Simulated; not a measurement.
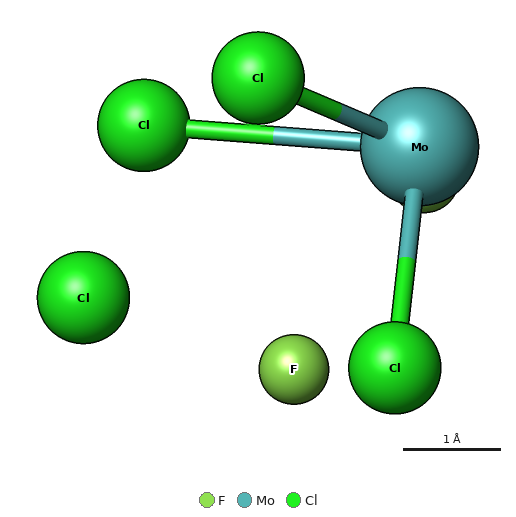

Figure 1. The input geometry (ball-and-stick view, seen at a tilt). Sticks mark near contacts.

# Run report: MoCl₄F₂, single-point calculation

System: MoCl₄F₂.
Method: RKS B2PLYP/def2-TZVPP.

Some settings of this run were made unusual or wrong on purpose. The geometry comes from this level: PBE0-D4/def2-TZVP.

**Input file**
```yaml
crystal:
  periodic: [false, false, false]
  atoms:
    - {symbol: F, position_ang: [-1.427587, -0.386370, -1.202958]}
    - {symbol: Mo, position_ang: [-1.148097, 0.281624, 1.499060]}
    - {symbol: F, position_ang: [-1.448097, 0.231624, 1.199060]}
    - {symbol: Cl, position_ang: [0.311808, -2.083498, 0.522398]}
    - {symbol: Cl, position_ang: [1.811797, -0.460428, -1.188509]}
    - {symbol: Cl, position_ang: [-0.276954, 2.049403, -0.564125]}
    - {symbol: Cl, position_ang: [1.399801, 0.210192, 1.643379]}
basis:
  gaussian: {orbitals: def2-TZVPP}
hamiltonian: {xc: {name: B2PLYP}}
output: {forces: true}
```

Command:
```bash
dft run in.yaml --threads 4 --pin off --events-out ev --progress --plain --max-ram 11315MiB
```

**What the program printed**
```
Functional definition: B2PLYP
  name "B2PLYP"
  cite "Grimme, J. Chem. Phys. 124, 034108 (2006) doi:10.1063/1.2148954"
  cite "Becke, Phys. Rev. A 38, 3098 (1988) doi:10.1103/PhysRevA.38.3098"
  cite "Lee, Yang & Parr, Phys. Rev. B 37, 785 (1988) doi:10.1103/PhysRevB.37.785"
  parameter a = 0.53
  parameter c = 0.27
  exchange = (1 - a)*b88_x + a*exact_x
  correlation = (1 - c)*lyp_c + c*(mp2_os + mp2_ss)
1776 factors; integrals over basis functions are off by at most 1.2e-3 eV
mean field evaluation 1: about -56150.7460 eV, gradient 1.6e2 eV
mean field evaluation 2: about -56153.9367 eV, gradient 1.5e2 eV
mean field evaluation 4: about -56136.5764 eV, gradient 1.4e2 eV
mean field evaluation 8: about -56175.2182 eV, gradient 1.3e1 eV
mean field evaluation 16: about -56175.8269 eV, gradient 3.8e-1 eV
mean field evaluation 32: about -56175.8361 eV, gradient 2.3e-2 eV
mean field evaluation 64: about -56175.8362 eV, gradient 1.1e-5 eV
mean field evaluation 96: about -56175.8227 eV, gradient 2.0e0 eV
mean field evaluation 128: about -56175.7316 eV, gradient 3.1e-1 eV
mean field -56175.83619442 eV, -2064.4239027957 hartree, gradient 5.8e-6 eV, S^2 0.000000; 8 other end points of the search recorded, 0 dependent functions left out; unrestricted orbitals would lower it
22 core orbitals not correlated: weight in the atoms' cores, before any rotation towards them, 0.998 or more for the frozen orbitals, at most 0.001 for the correlated occupied ones
reference -56175.83638675 eV, -2064.4239098634 hartree; 28, 28 occupied and 236, 236 virtual orbitals, 1776 factors
second order -59.31163222 eV of doubles, -0.00000000 eV of singles
the calculation of the forces begins
Total energy: -56191.85052745 eV, -2065.0124186794 hartree
Atom 0 at    -1.427587    -0.386370    -1.202958 Å, force    -0.285350     0.969007     2.213231 eV/Å
Atom 1 at    -1.148097     0.281624     1.499060 Å, force  4783.153337   796.484721  4779.550565 eV/Å
Atom 2 at    -1.448097     0.231624     1.199060 Å, force -4782.318627  -796.547631 -4783.461033 eV/Å
Atom 3 at     0.311808    -2.083498     0.522398 Å, force     0.549409     0.831344    -0.446892 eV/Å
Atom 4 at     1.811797    -0.460428    -1.188509 Å, force    -0.189466    -1.215571    -0.372413 eV/Å
Atom 5 at    -0.276954     2.049403    -0.564125 Å, force    -1.149117    -0.667775     0.734896 eV/Å
Atom 6 at     1.399801     0.210192     1.643379 Å, force     0.239813     0.145906     1.781646 eV/Å
Dipole moment:    -0.910286     0.135834     1.388637 e Å
```

**Outcome**

```csv
quantity,value
outcome,converged
total energy,−56191.8505 eV
mean-field energy,−56175.8364 eV
SCF solution under orbital rotations,stable within restricted orbitals
largest force (length of the vector),6810.768 eV/Å
dipole moment,8.00 D
hardware,"4 threads of Intel Xeon, 15 GiB of memory available, shared host"
wall time,41 s (CPU time 2.6 min)
peak memory,1.1 GiB
```

**What went wrong**

A setting was made wrong on purpose: two atoms are placed far too close. The run converged all the same; its numbers are those of the faulty input and shouldn't be used.
